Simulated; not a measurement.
# Vibrational modes of CsCaBr₃

CsCaBr₃ in the cubic space group Pm3̄m, a = 5.526 Å. Drawn is one of the zone-centre modes. The arrows give direction and relative size of each atom's displacement. Modes computed with LDA by linear response (a plane-wave cutoff of 980 eV and 4 × 4 × 4 k-points).

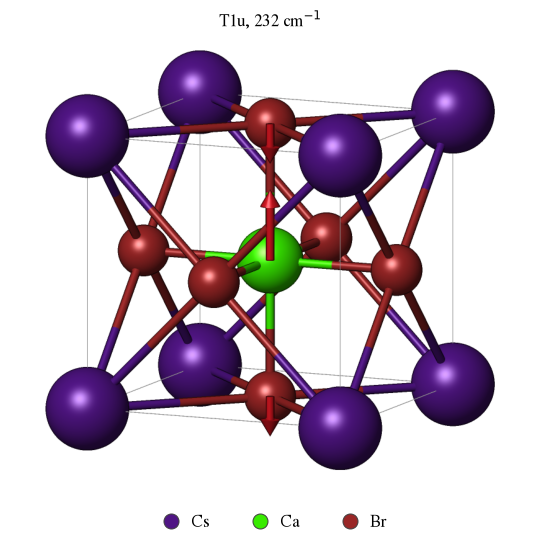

The T1u mode at 232 cm⁻¹ is threefold, so the motion can also point elsewhere; in it the Cs atom stays at rest and the Ca atom and the Br atoms move. It absorbs infrared light. For polar vibrations these are the transverse frequencies; the longitudinal partner, which the crystal's own electric field lifts, lies higher.

Whether CsCaBr₃ takes this structure at room conditions isn't tested here.

Run time: 4.7 min on 4 threads of Arm Neoverse V1, shared host (DFPT phonons and Raman tensors, LDA, CsCaBr3, 5 atoms, k-mesh 4×4×4, cutoff 979.6 eV).
